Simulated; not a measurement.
**Eu$_{2}$CN$_{2}$Cl$_{2}$: single-point calculation (part 1 of 2)**

Eu$_{2}$CN$_{2}$Cl$_{2}$ (C2/m, 7 atoms in the cell), computed with DFT PBE+U, scalar-relativistic, plane waves, PAW, Ueff = 4 eV on Eu f, spin-polarised.

The structure derives from an entry of the Crystallography Open Database. Figures and captions count atoms from 1; the log counts them from 0 in places.

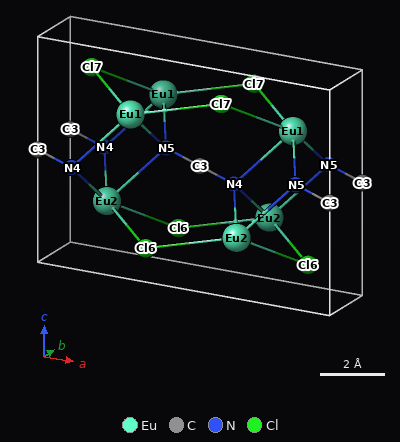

**Figure 1.** The structure as given in the input (ball-and-stick view of the cell 2 times as large as that of the calculation, set on its symmetry axes, seen slightly off an axis; atoms are numbered from 1 in the order of the input). An atom can appear more than once, as a periodic image.

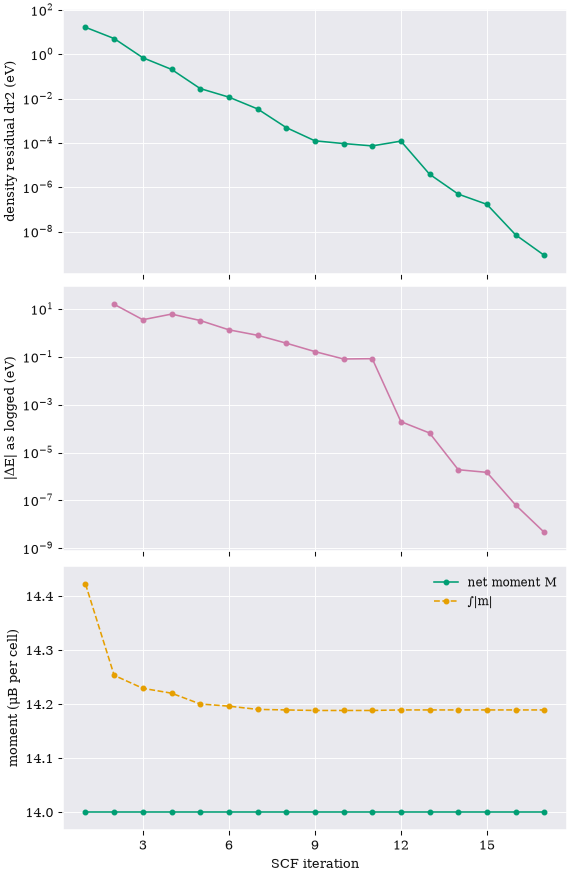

**Figure 2.** Convergence of the self-consistent field: density residual dr2, size of the energy change and magnetic moment against the SCF iteration. The residual falls almost steadily, with no more than small rises. The net moment stays at 14.0 μB per cell.

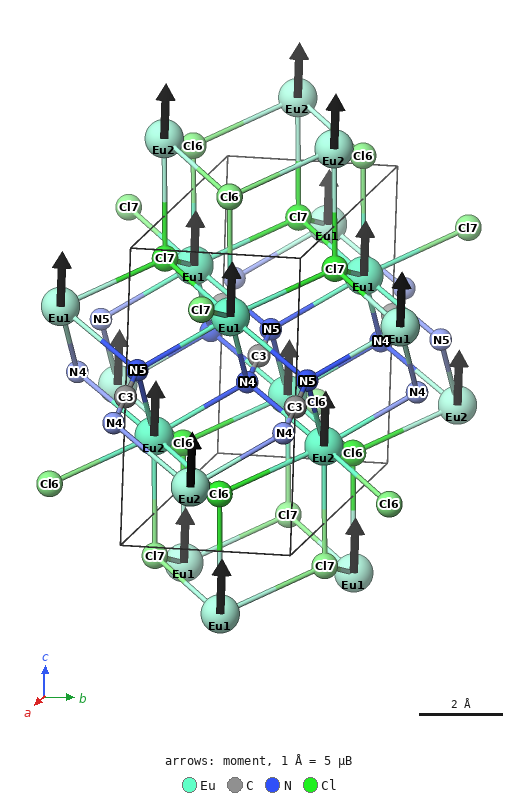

**Figure 3.** Magnetic moments of the sites as black arrows (ball-and-stick view of the cell 2 times as large as that of the calculation, set on its symmetry axes, seen slightly off an axis; neighbours outside the cell are drawn fainter; atoms are numbered from 1 in the order of the input); small moments hardly show. The run is collinear, so the axis drawn is arbitrary. Site moments: Eu1, Eu2 (6.78 μB). They are counted near the atoms and needn't add up to the moment of the cell.

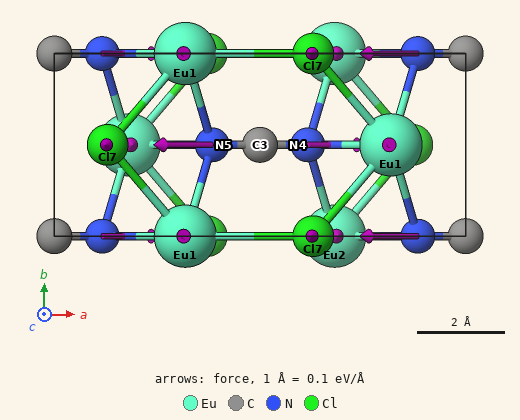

**Figure 4.** Forces on the atoms as pink arrows (ball-and-stick view of the cell 2 times as large as that of the calculation, set on its symmetry axes, along the c axis; atoms are numbered from 1 in the order of the input). The largest act on N4, N5 (0.17 eV/Å); Eu1, Eu2 (0.06 eV/Å). The geometry is not a stationary point of this energy.

The input that produced these results follows, with the program's output.

## The input
```yaml
crystal:
  lattice:
    - [4.82597991, -2.12197634, 0.0]
    - [4.82597991, 2.12197634, 0.0]
    - [-1.0087502, 0.0, 7.17584082]
  atoms:
    - { symbol: Eu, position: [0.31846, 0.31846, 0.73039], spin: 7.0 }
    - { symbol: Eu, position: [0.68154, 0.68154, 0.26961], spin: 7.0 }
    - { symbol: C, position: [0.0, 0.0, 0.5] }
    - { symbol: "N", position: [0.1163, 0.1163, 0.4473] }
    - { symbol: "N", position: [0.8837, 0.8837, 0.5527] }
    - { symbol: Cl, position: [0.3705, 0.3705, 0.1496] }
    - { symbol: Cl, position: [0.6295, 0.6295, 0.8504] }
basis:
  ecutwfc: 420
kpoints:
  mp_grid: { grid: [6, 6, 4] }
hamiltonian:
  xc: pbe
  hubbard: { sites: [{ species: Eu, l: f, u_eff: 4.0 }] }
scf:
  occupations: { method: gaussian, width: 0.1 }
  lower_state_search: "off"
output:
  forces: true
  stress: true
  eigenvalues: true
  populations: true
  hubbard: { sites: [{ species: Eu, l: f }] }
magnetization:
  spin_polarized: true
```

Run as:
```bash
dft run input.yaml --threads 8 --pin off --max-ram 14336MiB --backend cpu --events-out ev --progress --plain --runs-dir out
```

## What the program printed
```
Eu: projections on atomic orbitals take those of the free atom [Kr 4d10] 4f7 5s2 5p6 5d0 6s2, of charge +0.00 (hamiltonian.pseudopotentials.projection_atoms); the dataset's partial waves leave at most 1.0e-3 of an orbital's norm unspanned inside its sphere
C: projections on atomic orbitals take those of the free atom [He] 2s2 2p2, of charge +0.00 (hamiltonian.pseudopotentials.projection_atoms); the dataset's partial waves leave at most 3.7e-9 of an orbital's norm unspanned inside its sphere
N: projections on atomic orbitals take those of the free atom [He] 2s2 2p3, of charge +0.00 (hamiltonian.pseudopotentials.projection_atoms); the dataset's partial waves leave at most 9.3e-9 of an orbital's norm unspanned inside its sphere
Cl: projections on atomic orbitals take those of the free atom [Ne] 3s2 3p5, of charge +0.00 (hamiltonian.pseudopotentials.projection_atoms); the dataset's partial waves leave at most 2.1e-7 of an orbital's norm unspanned inside its sphere
Engine: dft, aarch64-unknown-linux-gnu
Pseudopotentials: kind: paw
Pseudopotential: Eu, paw, valence charge 17, recommended cutoff 420 eV (normal), Eu.paw
Pseudopotential: C, paw, valence charge 4, recommended cutoff 420 eV (normal), C.paw
Pseudopotential: N, paw, valence charge 5, recommended cutoff 420 eV (normal), N.paw
Pseudopotential: Cl, paw, valence charge 7, recommended cutoff 420 eV (normal), Cl.paw
Functional definition: PBE
  parameter kappa = 0.804
  parameter beta = 0.06672455060314922
  exchange = pbe_x(kappa = kappa, mu = beta*pi^2/3)
  correlation = pbe_c(beta = beta)
Crystal: 7 atoms, lattice volume = 146.970 Å³
Basis set: ecut = 420 eV, 2863 PW (Γ), exchange–correlation on 72×72×100 points (8 copies of the dense FFT grid, shifted against one another)
Bands: 46, of which v1, the nominal top of the filled ones, is band 31 counted from 1 (30 counted from 0)
Symmetry: 4 space group operations
Space group: C2/m (ITA 12), of the structure as read, at distance tolerance 5.3e-5 Å
Magnetic group: BNS 12.58 (UNI 65), of the structure as read, at distance tolerance 5.3e-5 Å
k-points: 47 of 144
Non-local potential: Eu, projectors of the file, l = 0: 3, l = 1: 2, l = 2: 2, l = 3: 3
Non-local potential: C, projectors of the file, l = 0: 2, l = 1: 2, l = 2: 1
Non-local potential: N, projectors of the file, l = 0: 2, l = 1: 2, l = 2: 1
Non-local potential: Cl, projectors of the file, l = 0: 2, l = 1: 2, l = 2: 2
PAW form: soft (Blöchl's): semilocal exchange-correlation on the pseudo side does not see the compensation charge
PAW one-centre angular grid: Eu, 590 points (default); XC on 64 Gauss nodes
PAW one-centre angular grid: C, 110 points (default); XC on 64 Gauss nodes
PAW one-centre angular grid: N, 110 points (default); XC on 64 Gauss nodes
PAW one-centre angular grid: Cl, 110 points (default); XC on 64 Gauss nodes
Initial density: superposition of atomic densities (chi_scale 0.1, normalization cell, long waves kept (reshape's long-wave potential 0.15 eV rms))
Starting moments: Σ|m| = 14 μB on 2 of 7 sites
Initial wavefunctions: pseudopotential atomic-orbital guess
Functional: x = pbe(κ = 0.804, μ = 0.2195149727645171), c = pbe(β = 0.06672455060314922)
```

The PBE+U single point behind this (7 atoms in its input) needed 14 s on 8 threads of Arm Neoverse V2, with a peak memory of 1.2 GiB. The host was shared with other jobs. The program was a development build.
